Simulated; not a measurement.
# SiCP (doublet): wB97M-V, B2PLYP, RPA-PBE over vertical spin and charge gaps and displaced geometries, cc-pVDZ

Aim: run SiCP (doublet) with these functionals over vertical spin and charge gaps and displaced geometries, and hold them against the top wave-function level at the same points.

Method: cc-pVDZ, all electrons in the functionals, frozen cores in the correlation of double hybrids and RPA; program: unnamed code, Gaussian basis.

The runs, in order: wB97M-V, B2PLYP, RPA-PBE, at charge 0, doublet; charge 0, quartet; charge 1, singlet; charge 1, triplet; displaced geometry v1; displaced geometry v2.

22 further runs of the same task are left out: 11 that didn't finish, 11 set aside as unsound or not needed.

**1. What is computed**

The geometry is a PBE0/def2-TZVP stationary point (not a proven minimum).

3 atoms, charge 0, spin multiplicity 2.

Atoms are counted from 1 here; the program's logs count them from 0.

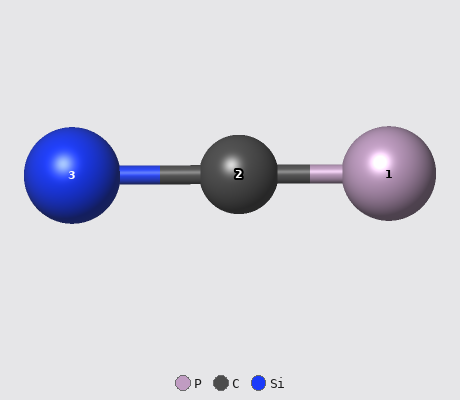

The geometry (phosphorus pink, carbon dark grey, silicon blue); atoms are numbered from 1 in the order of the file.

As a file:

```
P     0.0000    0.0000   -1.6379
C     0.0000    0.0000   -0.0582
Si    0.0000    0.0000    1.6962
```

No dispersion term is added; wB97M-V holds VV10 nonlocal correlation.

The geometry shown and the zero of energy belong to the point charge 0, doublet. The yardstick, UCCSD(T), and other wave-function levels (R restricted, U unrestricted, valence and pair active spaces) come from earlier runs.

**2. wB97M-V, charge 0, doublet**

The input, in.yaml:

```yaml
crystal:
  periodic: [false, false, false]
  atoms:
    - {symbol: P, position_ang: [0.000000, 0.000000, -1.637933]}
    - {symbol: C, position_ang: [0.000000, 0.000000, -0.058233]}
    - {symbol: Si, position_ang: [0.000000, 0.000000, 1.696167]}
basis:
  gaussian: {orbitals: cc-pVDZ}
magnetization: {spin_polarized: true, initial_magnetization: 1}
hamiltonian: {xc: {name: wB97M-V}}
output: {orbitals: {seedname: orbitals}}
```

Command:

```sh
$ dft run in.yaml --threads 1 --pin off --events-out ev --progress --plain --max-ram 2393MiB
```

The log of the run, shortened:

```text
Functional definition: wB97M-V
  name "wB97M-V"
  cite "Mardirossian & Head-Gordon, J. Chem. Phys. 144, 214110 (2016) doi:10.1063/1.4952647"
  cite "Becke, J. Chem. Phys. 107, 8554 (1997) doi:10.1063/1.475007"
  cite "Vydrov & Van Voorhis, J. Chem. Phys. 133, 244103 (2010) doi:10.1063/1.3521275"
  # Of w^i u^j: cxij and so on, Table III.
[...]
  gx(w, u) = 1 - cx + cx01*u + cx10*w
  gss(w, u) = css00 + css04*u^4 + css10*w + css20*w^2 + css43*w^4*u^3
  gos(w, u) = cos00 + cos10*w + (cos20 + cos21*u)*w^2 + (cos60 + cos61*u)*w^6
[...]
      + integral(e_c_pw_mod_opposite_spin*gos(b97_w_opposite, b97_u_opposite)) + vv10(b, c)
510 factors; integrals over basis functions are off by at most 1.2e-3 eV
154 factors; integrals over basis functions are off by at most 1.6e-5 eV
[...]
mean field -18198.80683699 eV, -668.7938156652 hartree, gradient 4.9e-5 eV, S^2 0.773545; 0 other end points of the search recorded, 0 dependent functions left out
reference -18198.80686795 eV, -668.7938168028 hartree; 18, 17 occupied and 32, 33 virtual orbitals, 510 factors
Total energy: -18198.80686795 eV, -668.7938168028 hartree
```

Wall time 13 s (1 thread of AMD EPYC, shared host).

From the report: ⟨S²⟩ of the determinant 0.774 (pure doublet: 0.75).

**3. wB97M-V, charge 0, quartet**

Changes to in.yaml since step 2:

```diff
@@ -8,4 +8,4 @@
   gaussian: {orbitals: cc-pVDZ}
-magnetization: {spin_polarized: true, initial_magnetization: 1}
+magnetization: {spin_polarized: true, initial_magnetization: 3}
 hamiltonian: {xc: {name: wB97M-V}}
-output: {orbitals: {seedname: orbitals}}
+output: {forces: true, orbitals: {seedname: orbitals}}
```

Same command.

The log of the run, shortened:

```text
Functional definition: wB97M-V
  name "wB97M-V"
  cite "Mardirossian & Head-Gordon, J. Chem. Phys. 144, 214110 (2016) doi:10.1063/1.4952647"
  cite "Becke, J. Chem. Phys. 107, 8554 (1997) doi:10.1063/1.475007"
  cite "Vydrov & Van Voorhis, J. Chem. Phys. 133, 244103 (2010) doi:10.1063/1.3521275"
  # Of w^i u^j: cxij and so on, Table III.
[...]
  gx(w, u) = 1 - cx + cx01*u + cx10*w
  gss(w, u) = css00 + css04*u^4 + css10*w + css20*w^2 + css43*w^4*u^3
  gos(w, u) = cos00 + cos10*w + (cos20 + cos21*u)*w^2 + (cos60 + cos61*u)*w^6
[...]
      + integral(e_c_pw_mod_opposite_spin*gos(b97_w_opposite, b97_u_opposite)) + vv10(b, c)
510 factors; integrals over basis functions are off by at most 1.2e-3 eV
154 factors; integrals over basis functions are off by at most 1.6e-5 eV
[...]
mean field -18196.31330623 eV, -668.7021800999 hartree, gradient 3.3e-5 eV, S^2 3.815490; 1 other end points of the search recorded, 0 dependent functions left out
[...]
reference -18196.31333606 eV, -668.7021811959 hartree; 19, 16 occupied and 31, 34 virtual orbitals, 510 factors
Total energy: -18196.31333606 eV, -668.7021811959 hartree
Atom 0 at     0.000000     0.000000    -1.637933 Å, force     0.000000    -0.000000    -0.527310 eV/Å
Atom 1 at     0.000000     0.000000    -0.058233 Å, force    -0.000000     0.000000     0.778192 eV/Å
Atom 2 at     0.000000     0.000000     1.696167 Å, force     0.000000    -0.000000    -0.250881 eV/Å
Dipole moment:     0.000000    -0.000000     0.322607 e Å
```

Wall time 15 s (1 thread of AMD EPYC, shared host).

From the report: ⟨S²⟩ of the determinant 3.815 (pure quartet: 3.75).

From charge 0, doublet: +240.6 kJ/mol.

**4. wB97M-V, charge 1, singlet**

Changes to in.yaml since step 3:

```diff
@@ -8,4 +8,5 @@
   gaussian: {orbitals: cc-pVDZ}
-magnetization: {spin_polarized: true, initial_magnetization: 3}
+total_charge: 1
+magnetization: {spin_polarized: true, initial_magnetization: 0}
 hamiltonian: {xc: {name: wB97M-V}}
-output: {forces: true, orbitals: {seedname: orbitals}}
+output: {orbitals: {seedname: orbitals}}
```

The command is unchanged.

The log of the run, shortened:

```text
Functional definition: wB97M-V
  name "wB97M-V"
  cite "Mardirossian & Head-Gordon, J. Chem. Phys. 144, 214110 (2016) doi:10.1063/1.4952647"
  cite "Becke, J. Chem. Phys. 107, 8554 (1997) doi:10.1063/1.475007"
  cite "Vydrov & Van Voorhis, J. Chem. Phys. 133, 244103 (2010) doi:10.1063/1.3521275"
  # Of w^i u^j: cxij and so on, Table III.
[...]
  gx(w, u) = 1 - cx + cx01*u + cx10*w
  gss(w, u) = css00 + css04*u^4 + css10*w + css20*w^2 + css43*w^4*u^3
  gos(w, u) = cos00 + cos10*w + (cos20 + cos21*u)*w^2 + (cos60 + cos61*u)*w^6
[...]
      + integral(e_c_pw_mod_opposite_spin*gos(b97_w_opposite, b97_u_opposite)) + vv10(b, c)
510 factors; integrals over basis functions are off by at most 1.2e-3 eV
154 factors; integrals over basis functions are off by at most 1.6e-5 eV
[...]
mean field -18191.69180548 eV, -668.5323430799 hartree, gradient 7.3e-6 eV, S^2 0.000000; 1 other end points of the search recorded, 0 dependent functions left out
reference -18191.69183884 eV, -668.5323443057 hartree; 17, 17 occupied and 33, 33 virtual orbitals, 510 factors
Total energy: -18191.69183884 eV, -668.5323443057 hartree
```

Run time: 10 s. Hardware: 1 thread of AMD EPYC, shared host.

From the report: ⟨S²⟩ of the determinant 0.000 (pure singlet: 0.00).

From charge 0, doublet: +686.5 kJ/mol.

**5. wB97M-V, charge 1, triplet**

Changes to in.yaml since step 4:

```diff
@@ -9,3 +9,3 @@
 total_charge: 1
-magnetization: {spin_polarized: true, initial_magnetization: 0}
+magnetization: {spin_polarized: true, initial_magnetization: 2}
 hamiltonian: {xc: {name: wB97M-V}}
```

The command is unchanged.

The log of the run, shortened:

```text
Functional definition: wB97M-V
  name "wB97M-V"
  cite "Mardirossian & Head-Gordon, J. Chem. Phys. 144, 214110 (2016) doi:10.1063/1.4952647"
  cite "Becke, J. Chem. Phys. 107, 8554 (1997) doi:10.1063/1.475007"
  cite "Vydrov & Van Voorhis, J. Chem. Phys. 133, 244103 (2010) doi:10.1063/1.3521275"
  # Of w^i u^j: cxij and so on, Table III.
[...]
  gx(w, u) = 1 - cx + cx01*u + cx10*w
  gss(w, u) = css00 + css04*u^4 + css10*w + css20*w^2 + css43*w^4*u^3
  gos(w, u) = cos00 + cos10*w + (cos20 + cos21*u)*w^2 + (cos60 + cos61*u)*w^6
[...]
      + integral(e_c_pw_mod_opposite_spin*gos(b97_w_opposite, b97_u_opposite)) + vv10(b, c)
510 factors; integrals over basis functions are off by at most 1.2e-3 eV
154 factors; integrals over basis functions are off by at most 1.6e-5 eV
[...]
mean field -18188.88885691 eV, -668.4293366199 hartree, gradient 9.5e-6 eV, S^2 2.003186; 4 other end points of the search recorded, 0 dependent functions left out
reference -18188.88888941 eV, -668.4293378143 hartree; 18, 16 occupied and 32, 34 virtual orbitals, 510 factors
Total energy: -18188.88888941 eV, -668.4293378143 hartree
```

It took 29 s on 1 thread of AMD EPYC, shared host.

From the report: ⟨S²⟩ of the determinant 2.003 (pure triplet: 2.00).

From charge 0, doublet: +956.9 kJ/mol.

**6. wB97M-V, displaced geometry v1**

The input, in.yaml:

```yaml
crystal:
  periodic: [false, false, false]
  atoms:
    - {symbol: P, position_ang: [-0.015433, -0.009008, -1.616294]}
    - {symbol: C, position_ang: [-0.016266, -0.025151, -0.047747]}
    - {symbol: Si, position_ang: [0.031698, 0.034159, 1.664040]}
basis:
  gaussian: {orbitals: cc-pVDZ}
magnetization: {spin_polarized: true, initial_magnetization: 1}
hamiltonian: {xc: {name: wB97M-V}}
output: {forces: true, orbitals: {seedname: orbitals}}
```

The command is unchanged.

The log of the run, shortened:

```text
Functional definition: wB97M-V
  name "wB97M-V"
  cite "Mardirossian & Head-Gordon, J. Chem. Phys. 144, 214110 (2016) doi:10.1063/1.4952647"
  cite "Becke, J. Chem. Phys. 107, 8554 (1997) doi:10.1063/1.475007"
  cite "Vydrov & Van Voorhis, J. Chem. Phys. 133, 244103 (2010) doi:10.1063/1.3521275"
  # Of w^i u^j: cxij and so on, Table III.
[...]
  gx(w, u) = 1 - cx + cx01*u + cx10*w
  gss(w, u) = css00 + css04*u^4 + css10*w + css20*w^2 + css43*w^4*u^3
  gos(w, u) = cos00 + cos10*w + (cos20 + cos21*u)*w^2 + (cos60 + cos61*u)*w^6
[...]
      + integral(e_c_pw_mod_opposite_spin*gos(b97_w_opposite, b97_u_opposite)) + vv10(b, c)
510 factors; integrals over basis functions are off by at most 1.2e-3 eV
154 factors; integrals over basis functions are off by at most 1.4e-5 eV
[...]
mean field -18198.75610783 eV, -668.7919514027 hartree, gradient 4.4e-10 eV, S^2 0.771775; 1 other end points of the search recorded, 0 dependent functions left out
[...]
reference -18198.75613870 eV, -668.7919525371 hartree; 18, 17 occupied and 32, 33 virtual orbitals, 510 factors
Total energy: -18198.75613870 eV, -668.7919525371 hartree
Atom 0 at    -0.015433    -0.009008    -1.616294 Å, force    -0.008706    -0.001954    -1.242603 eV/Å
Atom 1 at    -0.016266    -0.025151    -0.047747 Å, force    -0.026957    -0.039249    -0.336498 eV/Å
Atom 2 at     0.031698     0.034159     1.664040 Å, force     0.035664     0.041203     1.579101 eV/Å
Dipole moment:     0.002952     0.004584     0.006665 e Å
```

Wall time 56 s (1 thread of AMD EPYC, shared host).

From the report: ⟨S²⟩ of the determinant 0.772 (pure doublet: 0.75).

From charge 0, doublet: +4.9 kJ/mol.

**7. wB97M-V, displaced geometry v2**

The input, in.yaml:

```yaml
crystal:
  periodic: [false, false, false]
  atoms:
    - {symbol: P, position_ang: [0.084376, 0.005225, -1.642936]}
    - {symbol: C, position_ang: [-0.080498, 0.013599, -0.051642]}
    - {symbol: Si, position_ang: [-0.003878, -0.018825, 1.694578]}
basis:
  gaussian: {orbitals: cc-pVDZ}
magnetization: {spin_polarized: true, initial_magnetization: 1}
hamiltonian: {xc: {name: wB97M-V}}
output: {orbitals: {seedname: orbitals}}
```

The command is unchanged.

The log of the run, shortened:

```text
Functional definition: wB97M-V
  name "wB97M-V"
  cite "Mardirossian & Head-Gordon, J. Chem. Phys. 144, 214110 (2016) doi:10.1063/1.4952647"
  cite "Becke, J. Chem. Phys. 107, 8554 (1997) doi:10.1063/1.475007"
  cite "Vydrov & Van Voorhis, J. Chem. Phys. 133, 244103 (2010) doi:10.1063/1.3521275"
  # Of w^i u^j: cxij and so on, Table III.
[...]
  gx(w, u) = 1 - cx + cx01*u + cx10*w
  gss(w, u) = css00 + css04*u^4 + css10*w + css20*w^2 + css43*w^4*u^3
  gos(w, u) = cos00 + cos10*w + (cos20 + cos21*u)*w^2 + (cos60 + cos61*u)*w^6
[...]
      + integral(e_c_pw_mod_opposite_spin*gos(b97_w_opposite, b97_u_opposite)) + vv10(b, c)
512 factors; integrals over basis functions are off by at most 1.1e-3 eV
154 factors; integrals over basis functions are off by at most 1.5e-5 eV
[...]
mean field -18198.79761416 eV, -668.7934767325 hartree, gradient 7.4e-6 eV, S^2 0.775329; 1 other end points of the search recorded, 0 dependent functions left out
reference -18198.79764523 eV, -668.7934778740 hartree; 18, 17 occupied and 32, 33 virtual orbitals, 512 factors
Total energy: -18198.79764523 eV, -668.7934778740 hartree
```

It took 32 s on 1 thread of AMD EPYC, shared host.

From the report: ⟨S²⟩ of the determinant 0.775 (pure doublet: 0.75).

From charge 0, doublet: +0.9 kJ/mol.

**8. B2PLYP, charge 0, doublet**

The input, in.yaml:

```yaml
crystal:
  periodic: [false, false, false]
  atoms:
    - {symbol: P, position_ang: [0.000000, 0.000000, -1.637933]}
    - {symbol: C, position_ang: [0.000000, 0.000000, -0.058233]}
    - {symbol: Si, position_ang: [0.000000, 0.000000, 1.696167]}
basis:
  gaussian: {orbitals: cc-pVDZ}
magnetization: {spin_polarized: true, initial_magnetization: 1}
hamiltonian: {xc: {name: B2PLYP}}
correlation: {electrons: outside_noble_gas}
```

The command is unchanged.

The log of the run, shortened:

```text
Functional definition: B2PLYP
  name "B2PLYP"
  cite "Grimme, J. Chem. Phys. 124, 034108 (2006) doi:10.1063/1.2148954"
  cite "Becke, Phys. Rev. A 38, 3098 (1988) doi:10.1103/PhysRevA.38.3098"
  cite "Lee, Yang & Parr, Phys. Rev. B 37, 785 (1988) doi:10.1103/PhysRevB.37.785"
[...]
510 factors; integrals over basis functions are off by at most 1.2e-3 eV
[...]
mean field -18189.32230460 eV, -668.4452655285 hartree, gradient 7.2e-6 eV, S^2 0.823438; 4 other end points of the search recorded, 0 dependent functions left out
11 core orbitals not correlated: weight in the atoms' cores, before any rotation towards them, 1.000 or more for the frozen orbitals, at most 0.000 for the correlated occupied ones
reference -18189.32243597 eV, -668.4452703562 hartree; 7, 6 occupied and 32, 33 virtual orbitals, 510 factors
second order -10.42728011 eV of doubles, -0.00000000 eV of singles
Total energy: -18192.13780160 eV, -668.5487331348 hartree
```

Run time: 8.5 s. Hardware: 1 thread of AMD EPYC, shared host.

From the report: ⟨S²⟩ of the determinant 0.823 (pure doublet: 0.75).

**9. B2PLYP, charge 0, quartet**

Changes to in.yaml since step 8:

```diff
@@ -8,3 +8,3 @@
   gaussian: {orbitals: cc-pVDZ}
-magnetization: {spin_polarized: true, initial_magnetization: 1}
+magnetization: {spin_polarized: true, initial_magnetization: 3}
 hamiltonian: {xc: {name: B2PLYP}}
```

Same command.

The log of the run, shortened:

```text
Functional definition: B2PLYP
  name "B2PLYP"
  cite "Grimme, J. Chem. Phys. 124, 034108 (2006) doi:10.1063/1.2148954"
  cite "Becke, Phys. Rev. A 38, 3098 (1988) doi:10.1103/PhysRevA.38.3098"
  cite "Lee, Yang & Parr, Phys. Rev. B 37, 785 (1988) doi:10.1103/PhysRevB.37.785"
[...]
510 factors; integrals over basis functions are off by at most 1.2e-3 eV
[...]
mean field -18187.21453860 eV, -668.3678065569 hartree, gradient 6.5e-6 eV, S^2 3.931703; 2 other end points of the search recorded, 0 dependent functions left out
11 core orbitals not correlated: weight in the atoms' cores, before any rotation towards them, 1.000 or more for the frozen orbitals, at most 0.000 for the correlated occupied ones
reference -18187.21466720 eV, -668.3678112827 hartree; 8, 5 occupied and 31, 34 virtual orbitals, 510 factors
second order -9.76329970 eV of doubles, -0.00000000 eV of singles
Total energy: -18189.85075812 eV, -668.4646858372 hartree
```

Run time: 10 s. Hardware: 1 thread of AMD EPYC, shared host.

From the report: ⟨S²⟩ of the determinant 3.932 (pure quartet: 3.75).

From charge 0, doublet: +220.7 kJ/mol.

**10. B2PLYP, charge 1, singlet**

Changes to in.yaml since step 9:

```diff
@@ -8,3 +8,4 @@
   gaussian: {orbitals: cc-pVDZ}
-magnetization: {spin_polarized: true, initial_magnetization: 3}
+total_charge: 1
+magnetization: {spin_polarized: true, initial_magnetization: 0}
 hamiltonian: {xc: {name: B2PLYP}}
```

Same command.

The log of the run, shortened:

```text
Functional definition: B2PLYP
  name "B2PLYP"
  cite "Grimme, J. Chem. Phys. 124, 034108 (2006) doi:10.1063/1.2148954"
  cite "Becke, Phys. Rev. A 38, 3098 (1988) doi:10.1103/PhysRevA.38.3098"
  cite "Lee, Yang & Parr, Phys. Rev. B 37, 785 (1988) doi:10.1103/PhysRevB.37.785"
[...]
510 factors; integrals over basis functions are off by at most 1.2e-3 eV
[...]
mean field -18182.16929681 eV, -668.1823973408 hartree, gradient 6.1e-7 eV, S^2 0.000000; 8 other end points of the search recorded, 0 dependent functions left out
11 core orbitals not correlated: weight in the atoms' cores, before any rotation towards them, 1.000 or more for the frozen orbitals, at most 0.000 for the correlated occupied ones
reference -18182.16941748 eV, -668.1824017753 hartree; 6, 6 occupied and 33, 33 virtual orbitals, 510 factors
second order -10.56222443 eV of doubles, -0.00000000 eV of singles
Total energy: -18185.02121807 eV, -668.2872035141 hartree
```

Wall time 13 s (1 thread of AMD EPYC, shared host).

From the report: ⟨S²⟩ of the determinant 0.000 (pure singlet: 0.00).

From charge 0, doublet: +686.6 kJ/mol.

**11. B2PLYP, charge 1, triplet**

Changes to in.yaml since step 10:

```diff
@@ -9,3 +9,3 @@
 total_charge: 1
-magnetization: {spin_polarized: true, initial_magnetization: 0}
+magnetization: {spin_polarized: true, initial_magnetization: 2}
 hamiltonian: {xc: {name: B2PLYP}}
```

Launched as before.

The log of the run, shortened:

```text
Functional definition: B2PLYP
  name "B2PLYP"
  cite "Grimme, J. Chem. Phys. 124, 034108 (2006) doi:10.1063/1.2148954"
  cite "Becke, Phys. Rev. A 38, 3098 (1988) doi:10.1103/PhysRevA.38.3098"
  cite "Lee, Yang & Parr, Phys. Rev. B 37, 785 (1988) doi:10.1103/PhysRevB.37.785"
[...]
510 factors; integrals over basis functions are off by at most 1.2e-3 eV
[...]
mean field -18179.84406407 eV, -668.0969466137 hartree, gradient 9.0e-6 eV, S^2 2.010171; 14 other end points of the search recorded, 0 dependent functions left out
11 core orbitals not correlated: weight in the atoms' cores, before any rotation towards them, 1.000 or more for the frozen orbitals, at most 0.000 for the correlated occupied ones
reference -18179.84418657 eV, -668.0969511155 hartree; 7, 5 occupied and 32, 34 virtual orbitals, 510 factors
second order -8.48706096 eV of doubles, -0.00000000 eV of singles
Total energy: -18182.13569303 eV, -668.1811624246 hartree
```

It took 24 s on 1 thread of AMD EPYC, shared host.

From the report: ⟨S²⟩ of the determinant 2.010 (pure triplet: 2.00).

From charge 0, doublet: +965.1 kJ/mol.

**12. B2PLYP, displaced geometry v1**

The input, in.yaml:

```yaml
crystal:
  periodic: [false, false, false]
  atoms:
    - {symbol: P, position_ang: [-0.015433, -0.009008, -1.616294]}
    - {symbol: C, position_ang: [-0.016266, -0.025151, -0.047747]}
    - {symbol: Si, position_ang: [0.031698, 0.034159, 1.664040]}
basis:
  gaussian: {orbitals: cc-pVDZ}
magnetization: {spin_polarized: true, initial_magnetization: 1}
hamiltonian: {xc: {name: B2PLYP}}
correlation: {electrons: outside_noble_gas}
```

Launched as before.

The log of the run, shortened:

```text
Functional definition: B2PLYP
  name "B2PLYP"
  cite "Grimme, J. Chem. Phys. 124, 034108 (2006) doi:10.1063/1.2148954"
  cite "Becke, Phys. Rev. A 38, 3098 (1988) doi:10.1103/PhysRevA.38.3098"
  cite "Lee, Yang & Parr, Phys. Rev. B 37, 785 (1988) doi:10.1103/PhysRevB.37.785"
[...]
510 factors; integrals over basis functions are off by at most 1.2e-3 eV
[...]
mean field -18189.26756727 eV, -668.4432539689 hartree, gradient 1.8e-10 eV, S^2 0.814412; 6 other end points of the search recorded, 0 dependent functions left out
11 core orbitals not correlated: weight in the atoms' cores, before any rotation towards them, 1.000 or more for the frozen orbitals, at most 0.000 for the correlated occupied ones
reference -18189.26769829 eV, -668.4432587836 hartree; 7, 6 occupied and 32, 33 virtual orbitals, 510 factors
second order -10.36631061 eV of doubles, -0.00000000 eV of singles
Total energy: -18192.06660215 eV, -668.5461166035 hartree
```

It took 33 s on 1 thread of AMD EPYC, shared host.

From the report: ⟨S²⟩ of the determinant 0.814 (pure doublet: 0.75).

From charge 0, doublet: +6.9 kJ/mol.

**13. B2PLYP, displaced geometry v2**

The input, in.yaml:

```yaml
crystal:
  periodic: [false, false, false]
  atoms:
    - {symbol: P, position_ang: [0.084376, 0.005225, -1.642936]}
    - {symbol: C, position_ang: [-0.080498, 0.013599, -0.051642]}
    - {symbol: Si, position_ang: [-0.003878, -0.018825, 1.694578]}
basis:
  gaussian: {orbitals: cc-pVDZ}
magnetization: {spin_polarized: true, initial_magnetization: 1}
hamiltonian: {xc: {name: B2PLYP}}
correlation: {electrons: outside_noble_gas}
```

Launched as before.

The log of the run, shortened:

```text
Functional definition: B2PLYP
  name "B2PLYP"
  cite "Grimme, J. Chem. Phys. 124, 034108 (2006) doi:10.1063/1.2148954"
  cite "Becke, Phys. Rev. A 38, 3098 (1988) doi:10.1103/PhysRevA.38.3098"
  cite "Lee, Yang & Parr, Phys. Rev. B 37, 785 (1988) doi:10.1103/PhysRevB.37.785"
[...]
512 factors; integrals over basis functions are off by at most 1.1e-3 eV
[...]
mean field -18189.31003667 eV, -668.4448146903 hartree, gradient 1.3e-8 eV, S^2 0.832362; 6 other end points of the search recorded, 0 dependent functions left out
11 core orbitals not correlated: weight in the atoms' cores, before any rotation towards them, 1.000 or more for the frozen orbitals, at most 0.000 for the correlated occupied ones
reference -18189.31016856 eV, -668.4448195372 hartree; 7, 6 occupied and 32, 33 virtual orbitals, 512 factors
second order -10.47393558 eV of doubles, -0.00000000 eV of singles
Total energy: -18192.13813116 eV, -668.5487452462 hartree
```

Wall time 19 s (1 thread of AMD EPYC, shared host).

From the report: ⟨S²⟩ of the determinant 0.832 (pure doublet: 0.75).

From charge 0, doublet: 0.0 kJ/mol.

(Continued in part 2 of 2.)
